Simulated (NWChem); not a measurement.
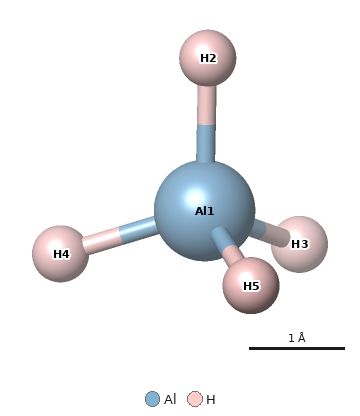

Fig. 1: The structure (ball-and-stick view, seen at a tilt; atoms are numbered from 1 in the order of the input). Sticks mark near contacts.

## Property calculation of AlH$_{4}$ (charge −2) (part 1 of 2)

- system: AlH$_{4}$, charge −2, multiplicity 2
- method: B3P86/pc-0, UKS, COSMO solvent water (NWChem 7.3.0)

The geometry is that of the parent species in another charge or spin state. The geometry comes from this level: GFN2-xTB.

Input:
```
START alh4
memory total 2200 mb
charge -2
GEOMETRY units angstroms noautosym nocenter noautoz
 Al      -0.000020       0.000060      -0.001080
 H        1.443510      -0.504270       0.556410
 H       -1.182970      -0.604500       0.939130
 H       -0.203840      -0.517130      -1.530710
 H       -0.056670       1.625850       0.036250
END
BASIS spherical
 Al library pc-0
 H library pc-0
END
COSMO
 solvent water
END
DFT
 xc b3p86
 mult 2
 grid fine
 iterations 150
 print low
END
PROPERTY
 efield
 mulliken
 electrondensity
 efieldgrad
 esp
 moldenfile
 molden_norm janpa
END
TASK dft property
```

Hardware: 1 thread of Intel Xeon @ 2.50GHz (Skylake/Cascade Lake), 64 GiB of memory available, shared host.

Command:
```bash
nwchem alh4.nw > alh4.out
```

What the program printed:
```
Northwest Computational Chemistry Package (NWChem) 7.3.0
             --------------------------------------------------------

           Job information
           ---------------

    nwchem branch   = 7.3.0
    use scalapack   = T
    input           = alh4.nw
    prefix          = alh4.
    data base       = ./alh4.db
    status          = startup
    nproc           =        1

           Memory information
           ------------------

    heap     =     72089598 doubles =      550.0 Mbytes
    stack    =     72089595 doubles =      550.0 Mbytes
    global   =    144179200 doubles =     1100.0 Mbytes (distinct from heap & stack)
    total    =    288358393 doubles =     2200.0 Mbytes
    verify   = yes
    hardfail = no

           Directory information
           ---------------------

  0 permanent = .
  0 scratch   = .

                                NWChem Input Module
                                -------------------

 Scaling coordinates for geometry "geometry" by  1.889725989
 (inverse scale =  0.529177249)

                             Geometry "geometry" -> ""
                             -------------------------

 Output coordinates in angstroms (scale by  1.889725989 to convert to a.u.)

  No.       Tag          Charge          X              Y              Z
 ---- ---------------- ---------- -------------- -------------- --------------
    1 Al                  13.0000    -0.00002000     0.00006000    -0.00108000
    2 H                    1.0000     1.44351000    -0.50427000     0.55641000
    3 H                    1.0000    -1.18297000    -0.60450000     0.93913000
    4 H                    1.0000    -0.20384000    -0.51713000    -1.53071000
    5 H                    1.0000    -0.05667000     1.62585000     0.03625000

      Atomic Mass
      -----------

      Al                26.981540
      H                  1.007825

 Effective nuclear repulsion energy (a.u.)      18.1028856696

            Nuclear Dipole moment (a.u.)
            ----------------------------
        X                 Y               Z
 ---------------- ---------------- ----------------
    -0.0004346370     0.0013795000    -0.0244908488

            XYZ format geometry
            -------------------
     5
 geometry
 Al                   -0.00002000     0.00006000    -0.00108000
 H                     1.44351000    -0.50427000     0.55641000
 H                    -1.18297000    -0.60450000     0.93913000
 H                    -0.20384000    -0.51713000    -1.53071000
 H                    -0.05667000     1.62585000     0.03625000

 ==============================================================================
                                internuclear distances
 ------------------------------------------------------------------------------
       center one      |      center two      | atomic units |  angstroms
 ------------------------------------------------------------------------------
    2 H                |   1 Al               |     3.07563  |     1.62755
    3 H                |   1 Al               |     3.07559  |     1.62753
    4 H                |   1 Al               |     3.07555  |     1.62751
    5 H                |   1 Al               |     3.07497  |     1.62720
 ------------------------------------------------------------------------------
                         number of included internuclear distances:          4
 ==============================================================================

 ==============================================================================
                                 internuclear angles
 ------------------------------------------------------------------------------
        center 1       |       center 2       |       center 3       |  degrees
 ------------------------------------------------------------------------------
    2 H                |   1 Al               |   3 H                |   109.37
    2 H                |   1 Al               |   4 H                |   109.54
    2 H                |   1 Al               |   5 H                |   109.43
    3 H                |   1 Al               |   4 H                |   109.50
    3 H                |   1 Al               |   5 H                |   109.43
    4 H                |   1 Al               |   5 H                |   109.55
 ------------------------------------------------------------------------------
                            number of included internuclear angles:          6
 ==============================================================================

 **** WARNING Zero Coefficient **** on atom "              Al"
 angular momentum value: 0  standard basis set name: "pc-0"
 input line that generated warning:
   173:       0.658710E+04           0.495700E-02           0.000000E+00           0.000000E+00

 **** WARNING Zero Coefficient **** on atom "              Al"
 angular momentum value: 0  standard basis set name: "pc-0"
 input line that generated warning:
   173:       0.658710E+04           0.495700E-02           0.000000E+00           0.000000E+00

 **** WARNING Zero Coefficient **** on atom "              Al"
 angular momentum value: 0  standard basis set name: "pc-0"
 input line that generated warning:
   174:       0.990920E+03           0.372230E-01          -0.295250E-03           0.000000E+00

 **** WARNING Zero Coefficient **** on atom "              Al"
 angular momentum value: 0  standard basis set name: "pc-0"
 input line that generated warning:
   178:       0.362070E+01           0.000000E+00           0.151880E+00           0.856790E-01

 **** WARNING Zero Coefficient **** on atom "              Al"
 angular momentum value: 0  standard basis set name: "pc-0"
 input line that generated warning:
   179:       0.122880E+01           0.000000E+00           0.000000E+00           0.180250E+00

 **** WARNING Zero Coefficient **** on atom "              Al"
 angular momentum value: 0  standard basis set name: "pc-0"
 input line that generated warning:
   179:       0.122880E+01           0.000000E+00           0.000000E+00           0.180250E+00

 **** WARNING Zero Coefficient **** on atom "              Al"
 angular momentum value: 1  standard basis set name: "pc-0"
 input line that generated warning:
   183:       0.723650E+02           0.329530E-01           0.000000E+00

 **** WARNING Zero Coefficient **** on atom "              Al"
 angular momentum value: 1  standard basis set name: "pc-0"
 input line that generated warning:
   187:       0.276890E+00           0.000000E+00           0.378310E+00

                      Basis "ao basis" -> "" (spherical)
                      -----
  [basis functions not shown]

 Summary of "ao basis" -> "" (spherical)
 ------------------------------------------------------------------------------
       Tag                 Description            Shells   Functions and Types
 ---------------- ------------------------------  ------  ---------------------
 Al                           pc-0                   7       13   4s3p
 H                            pc-0                   2        2   2s

                              NWChem Property Module
                              ----------------------

  itol2e modified to match energy
  convergence criterion.

                                 NWChem DFT Module
                                 -----------------

 in cosmo_initialize ...
 calling solv_data for solv:h2o

 solvent parameters
 solvname_short: h2o
 solvname_long:  water
 dielec:       78.4000

          ---------------
          -cosmo- solvent
          ---------------
 Cosmo: York-Karplus, doi: 10.1021/jp992097l
 dielectric constant -eps-     =  78.40
 screen = (eps-1)/(eps    )    =   0.98724
 surface charge correction     = lagrangian

   van der Waals surface
 --------------------------

 ---------- ATOMIC COORDINATES (A.U.) ------------ VDWR(ANG.) --
     1   -0.00003779    0.00011338   -0.00204090     1.404
     2    2.72783836   -0.95293212    1.05146244     1.300
     3   -2.23548915   -1.14233936    1.77469837     1.300
     4   -0.38520175   -0.97723400   -2.89262247     1.300
     5   -0.10709077    3.07241100    0.06850257     1.300
 number of segments per atom =         32
 number of   points per atom =         32
 atom (   nspa,  nppa )
 ----------------------
    1 (     15,     0 )       0
    2 (     28,     0 )       0
    3 (     27,     0 )       0
    4 (     27,     0 )       0
    5 (     28,     0 )       0
 number of -cosmo- surface points =      125
 molecular surface =     75.108 angstrom**2
 molecular volume  =     39.743 angstrom**3
 G(cav/disp)       =      1.236 kcal/mol
 -lineq- algorithm             =   0
 -bem- low  level              =   2
 -bem- from -octahedral-
 gaussian surface charge width =   4.50000
 degree of switching           =   1.00000
 switching function tolerance  =   0.00010
 atomic radii =
 --------------
    1 13.000  1.404
    2  1.000  1.300
    3  1.000  1.300
    4  1.000  1.300
    5  1.000  1.300
 ...... end of -cosmo- initialization ......

  Caching 1-el integrals
   Time after variat. SCF:      0.1
   Time prior to 1st pass:      0.1

           Memory utilization after 1st SCF pass:
           Heap Space remaining (MW):       37.28            37279486
          Stack Space remaining (MW):       72.09            72089220

   convergence    iter        energy       DeltaE   RMS-Dens  Diis-err    time
 ---------------- ----- ----------------- --------- --------- ---------  ------
     COSMO gas phase
 d= 0,ls=0.0,diis     1   -244.2965252891 -2.62D+02  7.28D-02  1.68D+00     0.6
                                                     5.94D-02  1.68D+00
 d= 0,ls=0.0,diis     2   -244.6439701523 -3.47D-01  3.80D-02  2.45D-01     1.0
                                                     3.05D-02  2.40D-01
 d= 0,ls=0.0,diis     3   -244.7640224734 -1.20D-01  6.94D-03  3.91D-03     1.3
                                                     5.53D-03  3.65D-03
 d= 0,ls=0.0,diis     4   -244.7680092702 -3.99D-03  3.08D-03  7.94D-05     1.6
                                                     6.75D-04  8.63D-05
 d= 0,ls=0.0,diis     5   -244.7680909956 -8.17D-05  2.21D-03  1.30D-06     2.0
                                                     7.27D-05  6.51D-07
  Resetting Diis
 d= 0,ls=0.0,diis     6   -244.7680975509 -6.56D-06  4.56D-03  3.52D-07     2.4
                                                     9.99D-05  1.78D-07
 d= 0,ls=0.0,diis     7   -244.7681087547 -1.12D-05  2.69D-03  2.91D-07     2.7
                                                     4.17D-05  9.51D-08
 d= 0,ls=0.0,diis     8   -244.7681151504 -6.40D-06  5.37D-03  2.98D-07     3.1
                                                     7.34D-05  6.25D-08
 d= 0,ls=0.0,diis     9   -244.7681281524 -1.30D-05  2.03D-04  3.23D-07     3.5
                                                     2.18D-06  4.58D-08
 d= 0,ls=0.0,diis    10   -244.7681276503  5.02D-07  2.86D-02  3.21D-07     3.9
                                                     2.66D-04  4.66D-08
 d= 0,ls=0.0,diis    11   -244.7680787076  4.89D-05  4.96D-03  1.65D-07     4.2
                                                     3.12D-05  5.19D-07
 d= 0,ls=0.0,diis    12   -244.7680741039  4.60D-06  4.01D-03  1.56D-07     4.6
                                                     5.33D-05  6.30D-07
 d= 0,ls=0.0,diis    13   -244.7680719506  2.15D-06  1.11D-02  5.81D-08     4.9
                                                     7.64D-05  2.04D-07
 d= 0,ls=0.0,diis    14   -244.7680688719  3.08D-06  9.42D-04  2.87D-09     5.3
                                                     1.31D-05  1.11D-08
 d= 0,ls=0.0,diis    15   -244.7680688599  1.20D-08  1.52D-04  2.12D-10     5.6
                                                     3.37D-06  1.15D-09
 d= 0,ls=0.0,diis    16   -244.7680688606 -6.78D-10  9.92D-06  3.44D-11     6.0
                                                     2.23D-06  1.53D-10

           Memory utilization after 1st SCF pass:
           Heap Space remaining (MW):       37.28            37278950
          Stack Space remaining (MW):       72.09            72089220
```

Cost: the NWChem run behind this (5 atoms in its input) took 11 s of wall time on one thread of Intel Xeon Platinum 8259CL (Skylake/Cascade Lake). The machine was shared with other jobs, which can slow a run.
